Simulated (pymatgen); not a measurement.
# Li₂TiMnO₄ seen with X-rays and with neutrons

Li₂TiMnO₄, monoclinic, space group P2/m (No. 10); a = 5.220 Å, b = 3.008 Å, c = 5.363 Å and β = 110.8° (computed by DFT). Both patterns were computed from this one structure by kinematic theory, for X-rays of 0.7293 Å and neutrons of 2.41 Å (nuclear scattering alone). The axis d doesn’t depend on the wavelength, so lines of the same planes stand at the same place.

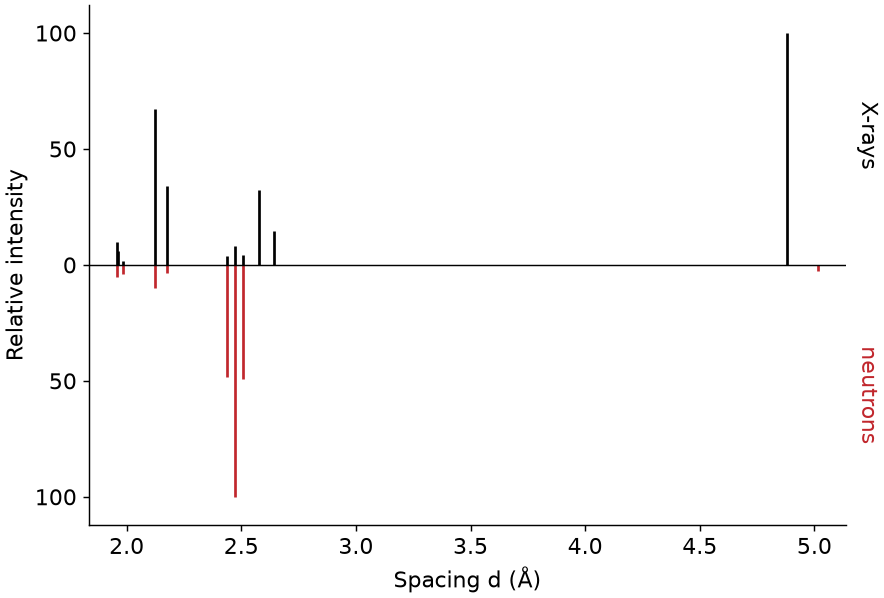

In the range that both cover, (100) (d = 4.880 Å) is the strongest line with X-rays and (111̄) (d = 2.474 Å) with neutrons. (111̄) goes from 8 % with X-rays to 100 % with neutrons. (111) goes from 67 % with X-rays to 10 % with neutrons. X-rays scatter from electrons, so Mn with 25 of them outweighs Li with 3, and the atoms' scattering falls off towards small d. Neutrons scatter from nuclei, without such a fall-off, and with scattering lengths that have nothing to do with the number of electrons: −3.7 fm for Mn, −3.4 fm for Ti, 5.8 fm for O and −1.9 fm for Li. The negative sign of Mn, Ti and Li means a phase opposite to that of the other nuclei. Both patterns are scaled to their strongest line in the range shown; lines under about 2 % are missing. Whether Li₂TiMnO₄ takes this structure at room conditions isn't tested here.

Measured cost of the runs behind these results (pymatgen, Li2TiMnO4), all on 1 thread of Arm Neoverse V2, shared host:

| run | wall time |
| --- | --- |
| X-ray powder pattern | 1.5 s |
| neutron powder pattern | 1.3 s |
